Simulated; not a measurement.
**CaSi2 (R-3m): phonon-mediated transition temperature**

What Tc do the phonons of CaSi2 (R-3m) give, and how does it depend on μ*? The cell shown first is a relaxed one, from steps not shown here.

Main program and level: unnamed code; DFT PBEsol, scalar-relativistic, plane waves, PAW; PAW set soft_1.

### 1. The cell after earlier relaxation steps

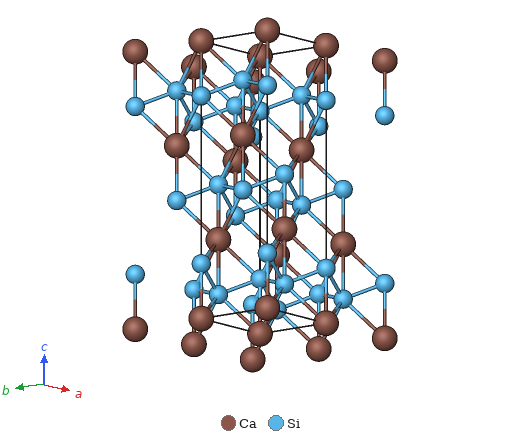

Start, viewed from a free direction; calcium brown, silicon blue. 2×2×1 cells are drawn. This picture shows the conventional cell, with its axes. Some periodic images of atoms are drawn too.

### 2. Coupling and resistivity: q 3×3×3, k 6×6×6, scattering 12×12×12

The run that gives the couplings also evaluates McMillan's and Allen and Dynes's formulas and, where asked, the Eliashberg equations, over a range of μ*.

input.yaml

```yaml
crystal:
  lattice:
    - [1.9058531655, 1.1003448381, 5.2150875793]
    - [-1.9058531655, 1.1003448381, 5.2150875793]
    - [0.0, -2.2006896763, 5.2150875793]
  atoms:
    - { symbol: Ca, position: [0.0, 0.0, 0.0] }
    - { symbol: Si, position: [0.8024174731, 0.8024174731, 0.8024174731] }
    - { symbol: Si, position: [0.1975825269, 0.1975825269, 0.1975825269] }
kpoints:
  mp_grid: { grid: [6, 6, 6] }
hamiltonian:
  xc: pbesol
  pseudopotentials: { kind: paw, paw: { folder: soft_1 }, xc_functional: pbe }
scf:
  occupations: { method: methfessel_paxton, width: 0.2 }
output:
  eigenvalues: true
phonons:
  method: dfpt
  qmesh: [3, 3, 3]
  temperatures: { t_max: 1000, t_step: 50 }
  qpath:
    path:
      - [[0.0, 0.0, 0.0], [0.5, 0.5, 0.5], [0.80365475, 0.19634525, 0.5]]
      - [[0.5, -0.19634525, 0.19634525], [0.5, 0.0, 0.0], [0.0, 0.0, 0.0], [0.34817262, -0.34817262, 0.0]]
      - [[0.65182738, 0.0, 0.34817262], [0.5, 0.0, 0.5], [0.0, 0.0, 0.0]]
    npoints: 10
  electrical_resistivity:
    mesh: [12, 12, 12]
    temperatures: [20.0, 50.0, 77.0, 100.0, 150.0, 200.0, 300.0, 400.0, 600.0, 800.0]
  superconductivity: { mesh: [12, 12, 12] }
```

Started as:

```
$ dft run input.yaml --threads 4 --pin off --max-ram 12288MiB --backend cpu --events-out ev --progress --plain --runs-dir out
```

Numbers of over 12 decimals in the logs are rounded to 6 here.

Log:

```text
Warning: phonons: the dynamical matrix that this run interpolates holds no multipole term above the dipole-dipole one, and a site of this crystal is no centre of inversion, so its interpolated transverse optical and acoustic branches and sound speeds can stay off near Gamma, and the density of states and the thermodynamics with them. What a run solves at a wave vector of phonons.qpoints, Gamma apart, where the deck admits one, is free of this, and under fd what a larger phonons.supercell samples
Engine: dft, x86_64-unknown-linux-gnu
Pseudopotentials: kind: paw
Pseudopotential: Ca, paw, valence charge 10, recommended cutoff 420 eV (normal), soft_1/Ca.paw
Pseudopotential: Si, paw, valence charge 4, recommended cutoff 420 eV (normal), soft_1/Si.paw
Functional definition: PBEsol
  exchange = pbesol_x
  correlation = pbesol_c
Crystal: 3 atoms, lattice volume = 65.619 Å³
Basis set: ecut = 420 eV, 1271 PW (Γ), exchange–correlation on 80×80×80 points (8 copies of the dense FFT grid, shifted against one another)
Bands: 13, of which v1, the nominal top of the filled ones, is band 9 counted from 1 (8 counted from 0)
Symmetry: 12 space group operations
k-points: 32 of 216
Non-local potential: Ca, projectors of the file, l = 0: 3, l = 1: 2, l = 2: 2
Non-local potential: Si, projectors of the file, l = 0: 2, l = 1: 2, l = 2: 1
PAW form: soft (Blöchl's): semilocal exchange-correlation on the pseudo side does not see the compensation charge
PAW frozen core: Ca, regenerated for the run's functional, and the local potential with it (the file was generated under x = pbe(κ = 0.804, μ = 0.219515), c = pbe(β = 0.066725))
PAW frozen core: Si, regenerated for the run's functional, and the local potential with it (the file was generated under x = pbe(κ = 0.804, μ = 0.219515), c = pbe(β = 0.066725))
PAW one-centre angular grid: Ca, 110 points (default); XC on 64 Gauss nodes
PAW one-centre angular grid: Si, 110 points (default); XC on 64 Gauss nodes
Initial density: superposition of atomic densities (chi_scale 0.1, normalization cell, long waves kept (reshape's long-wave potential 0.01 eV rms))
Initial wavefunctions: pseudopotential atomic-orbital guess
Functional: x = pbesol(κ = 0.804, μ = 0.123457), c = pbesol(β = 0.046)
SCF iter   1: F=—  HF=-3038.345692 eV  |F-HF|=—  |Δ(HF+E_count)|=         —  Δρ=3.39e-2  dr2=1.19e0  ethr=3.10e-3  ⟨swp⟩=6.9  Hψ=2983  notcnv=0
preconditioner: auto → none  [insulator: Δε(μ)=0.151 eV  Ē_g=6.483 eV  σ=0.200 eV  W_gap=0.56  n_scr=14 (ndim 8)  ℏωp=14.5 eV  f_vac=0.000  D(μ)=1.10/eV (n_scr^D=2)  ε∞_Penn≈6.0]
SCF iter   2: F=—  HF=-3038.009479 eV  |F-HF|=—  |Δ(HF+E_count)|=   3.36e-1  S|Δr|=    0.00e0  Δρ=1.61e-2  dr2=2.44e-1  ethr=3.10e-3  ⟨swp⟩=3.0  Hψ=1134  notcnv=0
SCF iter   3: F=—  HF=-3037.955984 eV  |F-HF|=—  |Δ(HF+E_count)|=   5.35e-2  S|Δr|=    0.00e0  Δρ=6.98e-3  dr2=3.63e-2  ethr=1.36e-3  ⟨swp⟩=2.4  Hψ=720  notcnv=0
SCF iter   4: F=—  HF=-3037.948344 eV  |F-HF|=—  |Δ(HF+E_count)|=   7.64e-3  S|Δr|=    0.00e0  Δρ=1.74e-3  dr2=1.63e-3  ethr=2.02e-4  ⟨swp⟩=1.2  Hψ=666  notcnv=0
SCF iter   5: F=—  HF=-3037.948249 eV  |F-HF|=—  |Δ(HF+E_count)|=   9.47e-5  S|Δr|=    0.00e0  Δρ=2.67e-4  dr2=3.18e-5  ethr=9.03e-6  ⟨swp⟩=2.8  Hψ=602  notcnv=0
SCF iter   6: F=—  HF=-3037.948261 eV  |F-HF|=—  |Δ(HF+E_count)|=   1.19e-5  S|Δr|=    0.00e0  Δρ=2.89e-5  dr2=3.61e-7  ethr=1.77e-7  ⟨swp⟩=2.4  Hψ=580  notcnv=0
SCF iter   7: F=—  HF=-3037.948263 eV  |F-HF|=—  |Δ(HF+E_count)|=   1.93e-6  S|Δr|=    0.00e0  Δρ=4.99e-6  dr2=1.16e-8  ethr=2.01e-9  ⟨swp⟩=2.8  Hψ=697  notcnv=0
SCF iter   8: F=—  HF=-3037.948263 eV  |F-HF|=—  |Δ(HF+E_count)|=   1.78e-9  S|Δr|=    0.00e0  Δρ=6.77e-7  dr2=1.78e-10  ethr=6.42e-11  ⟨swp⟩=2.1  Hψ=543  notcnv=0
SCF iter   9: F=-3037.948263 eV  HF=-3037.948263 eV  |F-HF|=0.00e0  |Δ(HF+E_count)|=  1.09e-10  S|Δr|=    0.00e0  Δρ=1.31e-7  dr2=7.60e-12  ethr=1.00e-12  ⟨swp⟩=7.0  Hψ=2208  notcnv=0
SCF 1 converged in 9 iterations: F = -3037.948263 eV  dr2 = 7.60e-12
  greatest PAW one-centre occupation: 0.995 electrons in one spin orbital (limit 2), on the Ca atom at site 0 (counted from 0), in its partial waves of l = 0
Initial density: read from a saved state, or passed on in memory by an earlier SCF of this step, an earlier step, the calling program or the single point that the run made first
iter 1 solved again at ethr=5.09e-7 eV; its pass at ethr=3.10e-3 eV (dr2=9.17e-5 eV) is discarded
[...]
eigensolver tolerance schedule: the retry pair's looser diagonalisation over-reported the residual by 537190.64 of it (diagonalisation noise at an unbounded share of the residual, at the tolerance the schedule requests for it); recorded, not acted on — ethr = c·dr2/N_el stays at c = 1.0e-1
preconditioner: auto → Kerker (q_TF=auto, 2.199 Å⁻¹)  [metal: Δε(μ)=0.088 eV  Ē_g=6.910 eV  σ=0.200 eV  W_gap=0.36  n_scr=14 (ndim 8)  ℏωp=14.5 eV  f_vac=0.000  D(μ)=1.27/eV (n_scr^D=2)]
[...]
SCF iter   4: F=-3037.948263 eV  HF=-3037.948263 eV  |F-HF|=1.36e-12  |Δ(HF+E_count)|=  1.18e-11  S|Δr|=    0.00e0  Δρ=3.10e-8  dr2=1.10e-12  ethr=1.00e-12  ⟨swp⟩=1.2  Hψ=970  notcnv=0
SCF 2 converged in 4 iterations: F = -3037.948263 eV  dr2 = 1.10e-12
phonons: the bands overlap, so this run is a metal and interpolates without the dipole-dipole term. If the crystal is really an insulator or semiconductor, its LO-TO splitting is missing
NSCF: frozen V_eff on 32 k-points
NSCF: frozen V_eff on 68 k-points
DFPT response loops at q = (0, 0, 0) (fractional): preconditioner auto → Kerker (q_TF=auto, 2.199 Å⁻¹) (partly filled bands, converged f_vac=0.000); β = 1.00, the filter's whole step (`scf.mixing.beta` (0.50) is not read by the response loops under this deck's `scf.mixing.preconditioner`; to damp them name `kerker` or `kerker_dos`, under which they read `scf.mixing.beta`, and type it under 1.00, their step now; both keys bind the ground state too); Broyden in place of MSR1
NSCF: frozen V_eff on 252 k-points
DFPT response loops at q = (0, 0, 0.333333) (fractional): mixed as the last ones told, above
NSCF: frozen V_eff on 432 k-points
DFPT response loops at q = (0, 0.333333, 0.333333) (fractional): mixed as the last ones told, above
NSCF: frozen V_eff on 432 k-points
DFPT response loops at q = (0, 0.333333, -0.333333) (fractional): mixed as the last ones told, above
NSCF: frozen V_eff on 252 k-points
DFPT response loops at q = (0.333333, 0.333333, 0.333333) (fractional): mixed as the last ones told, above
NSCF: frozen V_eff on 252 k-points
DFPT response loops at q = (0.333333, 0.333333, -0.333333) (fractional): mixed as the last ones told, above
[...]
20.00     1.1752e-2              no     1.4824e-2     1.4824e-2     5.6060e-3       2.8233e-2         1.9613e-2
     50.00     7.6232e-1              no     9.3347e-1     9.3347e-1     4.2002e-1        1.1467e0         8.0570e-1
     77.00      3.0895e0              no      3.6544e0      3.6544e0      1.9597e0        4.1301e0          3.1103e0
    100.00      6.0288e0              no      7.0177e0      7.0177e0      4.0509e0        7.5537e0          5.9633e0
    150.00      1.3693e1              no      1.5689e1      1.5688e1      9.7020e0        1.5903e1          1.3351e1
    200.00      2.1635e1              no      2.4652e1      2.4652e1      1.5602e1        2.4306e1          2.1013e1
    300.00      3.6391e1              no      4.1348e1      4.1348e1      2.6477e1        4.0167e1          3.5278e1
    400.00      4.9655e1              no      5.6476e1      5.6476e1      3.6015e1        5.5014e1          4.8092e1
    600.00      7.3477e1              no      8.4138e1      8.4138e1      5.2153e1        8.3213e1          7.1006e1
    800.00      9.5264e1              no      1.1001e2      1.1001e2      6.5772e1        1.1035e2          9.1814e1
  mean free path at 20 K (of a tensor a third of its trace): 74664 nm by what each carries, 40117 by the Fermi surface alone
  mean free path at 50 K (of a tensor a third of its trace): 833 nm by what each carries, 587 by the Fermi surface alone
  Hall coefficient in a weak field at 50 K (a third of the trace): 7.455e-11 m³/C (as a tensor it moves by 24.3 % between the two finest meshes); by each state's relaxation time: -3.074e-11 m³/C; by a constant relaxation time: 2.952e-10 m³/C
  mean free path at 77 K (of a tensor a third of its trace): 185 nm by what each carries, 139 by the Fermi surface alone
  Hall coefficient in a weak field at 77 K (a third of the trace): -5.378e-10 m³/C (as a tensor it moves by 10.9 % between the two finest meshes); by each state's relaxation time: -6.064e-10 m³/C; by a constant relaxation time: 2.985e-10 m³/C
  mean free path at 100 K (of a tensor a third of its trace): 91.1 nm by what each carries, 70.3 by the Fermi surface alone
  Hall coefficient in a weak field at 100 K (a third of the trace): -7.004e-10 m³/C (as a tensor it moves by 16.5 % between the two finest meshes); by each state's relaxation time: -7.640e-10 m³/C; by a constant relaxation time: 3.006e-10 m³/C
  mean free path at 150 K (of a tensor a third of its trace): 38.2 nm by what each carries, 30.6 by the Fermi surface alone
  Hall coefficient in a weak field at 150 K (a third of the trace): -7.887e-10 m³/C (as a tensor it moves by 25.5 % between the two finest meshes); by each state's relaxation time: -8.392e-10 m³/C; by a constant relaxation time: 3.049e-10 m³/C
  mean free path at 200 K (of a tensor a third of its trace): 23.6 nm by what each carries, 19.3 by the Fermi surface alone
  Hall coefficient in a weak field at 200 K (a third of the trace): -7.784e-10 m³/C (as a tensor it moves by 29.8 % between the two finest meshes); by each state's relaxation time: -8.171e-10 m³/C; by a constant relaxation time: 3.101e-10 m³/C
  mean free path at 300 K (of a tensor a third of its trace): 14.1 nm by what each carries, 11.5 by the Fermi surface alone
  Hall coefficient in a weak field at 300 K (a third of the trace): -6.990e-10 m³/C (as a tensor it moves by 33.1 % between the two finest meshes); by each state's relaxation time: -7.236e-10 m³/C; by a constant relaxation time: 3.232e-10 m³/C
  mean free path at 400 K (of a tensor a third of its trace): 10.6 nm by what each carries, 8.42 by the Fermi surface alone
  Hall coefficient in a weak field at 400 K (a third of the trace): -5.807e-10 m³/C (as a tensor it moves by 35.1 % between the two finest meshes); by each state's relaxation time: -5.949e-10 m³/C; by a constant relaxation time: 3.386e-10 m³/C
  mean free path at 600 K (of a tensor a third of its trace): 7.66 nm by what each carries, 5.71 by the Fermi surface alone
  Hall coefficient in a weak field at 600 K (a third of the trace): -2.687e-10 m³/C (as a tensor it moves by 36.4 % between the two finest meshes); by each state's relaxation time: -2.601e-10 m³/C; by a constant relaxation time: 3.703e-10 m³/C
  mean free path at 800 K (of a tensor a third of its trace): 6.21 nm by what each carries, 4.43 by the Fermi surface alone
  Hall coefficient in a weak field at 800 K (a third of the trace): 5.455e-11 m³/C (as a tensor it moves by 30.6 % between the two finest meshes); by each state's relaxation time: 8.564e-11 m³/C; by a constant relaxation time: 3.958e-10 m³/C
  the resistivity times a path that all electrons share, by the Fermi surface of the deck's mesh alone (a third of the trace): 4.122e-15 Ω·m²
  not converged in the mesh (λ; λ_tr; the resistivity at 20 K by 53.95 %; the resistivity at 50 K by 8.39 %; the resistivity at 77 K by 14.56 %; the resistivity at 100 K by 14.58 %; the resistivity at 150 K by 12.44 %; the resistivity at 200 K by 11.90 %; the resistivity at 300 K by 10.32 %; the resistivity at 400 K by 10.57 %; the resistivity at 600 K by 9.18 %; the resistivity at 800 K by 10.29 %): between neighbou [...]
  vibrations of 27 cells: unjudged by the run; compare a larger repeat
  the changes of the potential over all sites missed a rigid shift's by 0.00 % (the site terms' by 0.03 %)
  at the force constants' own smearing the fine mesh and the k-points of their solves give squared frequencies that differ by 5.4 % of the larger at the most, at (0, 0, 0)
--- Superconductivity: potentials and phonons of a 3×3×3 supercell ---
           mesh         λ    ħω_log (meV)  μ* declared at (meV)
       12×12×12    0.1767          26.076               31.588
          6×6×6    0.1365          26.574               31.262
          3×3×3    0.1285          26.692               31.897
  λ by the species' shares of the modes' patterns: Ca 0.0572, Si 0.1195
  with the Fermi level up to 52.6 meV (the hardest mode) off, states and modes as they are: density of states 0.2762 to 0.7165 /eV of one spin and cell, λ 0.1294 to 0.2284
  transition temperature on the deck's mesh (K), isotropic and anisotropic, restricted to the Fermi surface (FSR) and over the full bandwidth (FBW), and the last with the density of states resolved in a narrower window:
        μ*   McMillan   Allen–Dynes      iso. FSR      iso. FBW    aniso. FSR    aniso. FBW  narrow window
      0.08      0.000         0.000    none_found    none_found    none_found    none_found     none_found
      0.10      0.000         0.000    none_found    none_found    none_found    none_found     none_found
      0.12      0.000         0.000    none_found    none_found    none_found    none_found     none_found
      0.13      0.000         0.000    none_found    none_found    none_found    none_found     none_found
      0.14      0.000         0.000    none_found    none_found    none_found    none_found     none_found
      0.16          -             -    none_found    none_found    none_found    none_found     none_found
      0.20          -             -    none_found    none_found    none_found    none_found     none_found
  none_found: no transition down to 0.1 K
  isotope coefficients −∂ln Tc/∂ln M under μ* = 0.13, the force constants as they are, of the isotropic transitions restricted to the Fermi surface and over the full bandwidth: Ca - and -, Si - and -
  not converged in the mesh (λ): between neighbouring meshes, the two finest first, λ moves by 22.77 % and 5.81 % and the anisotropic transition temperature over the full bandwidth at μ* = 0.13 by nothing (neither mesh has one) and nothing (neither mesh has one); converged means that the two finest part by at most 2.00 % and 5.00 %
  vibrations of 27 cells: unjudged by the run; compare a larger repeat
  the changes of the potential over all sites missed a rigid shift's by 0.00 % (the site terms' by 0.03 %)
  at the force constants' own smearing the fine mesh and the k-points of their solves give squared frequencies that differ by 5.4 % of the larger at the most, at (0, 0, 0)
[key lines of the parts left out:]
SCF converged after 9 iterations
Free energy (F): -3037.948263 eV
Fermi energy:    7.499041 eV
```

The job ended after 7.9 min (4 threads of Intel Xeon Platinum 8488C (Sapphire Rapids), shared host; peak memory 4.9 GiB).

Reading the cycles: dr2 is the Hartree energy of the density residual (eV), the measure of convergence; HF is the Harris–Foulkes estimate of the energy, which meets the free energy F at convergence.

Numbers from this step:

```
volume per atom                                                                : 21.87 Å³/atom
metallic on mesh                                                               : yes
gap on the k-mesh                                                              : 0 eV
zero point energy                                                              : 0.1353 eV/cell
share of imaginary modes in the plain interpolation between solved wavevectors : 0
highest frequency, solved or plainly interpolated                              : 425.9 cm⁻¹
Debye temperature (second moment)                                              : 491 K
resistivity at 300 K                                                           : 36.39 μΩ cm, mean of the axes
coupling constant λ                                                            : 0.1767
density of states at the Fermi level                                           : 0.515 states/eV a spin and cell
log mean phonon energy ħω_log                                                  : 26.08 meV
transport coupling constant λ_tr                                               : 0.2296, 0.2296, 0.2563 (xx, yy, zz)
Drude plasma energy                                                            : 2.209, 2.209, 2.97 eV (xx, yy, zz)
resistivity times mean free path                                               : 45.18, 45.18, 33.3 × 10⁻¹⁶ Ω m² (xx, yy, zz)
second-moment phonon energy ħω₂                                                : 31.59 meV
```

An empty cell: under 1 mK by a formula, or no transition down to the floor of the Eliashberg search. Transition temperatures:

| μ* | McMillan Tc (K) | Allen–Dynes Tc (K) |
| --- | --- | --- |
| 0.08 | - | - |
| 0.1 | - | - |
| 0.12 | - | - |
| 0.13 | - | - |
| 0.14 | - | - |
| 0.16 | - | - |
| 0.2 | - | - |

(Part 1 of 2 ends here.)

[Logs are printed without paths, hosts, clocks, repeated set-up lines and the standing remarks that a program may print on its own settings, such as how far it seeks lower states.]

[Hosts, paths, dates, database ids (printed as entryN), source tags and the programs' standing remarks are cut or masked in the printed files.]
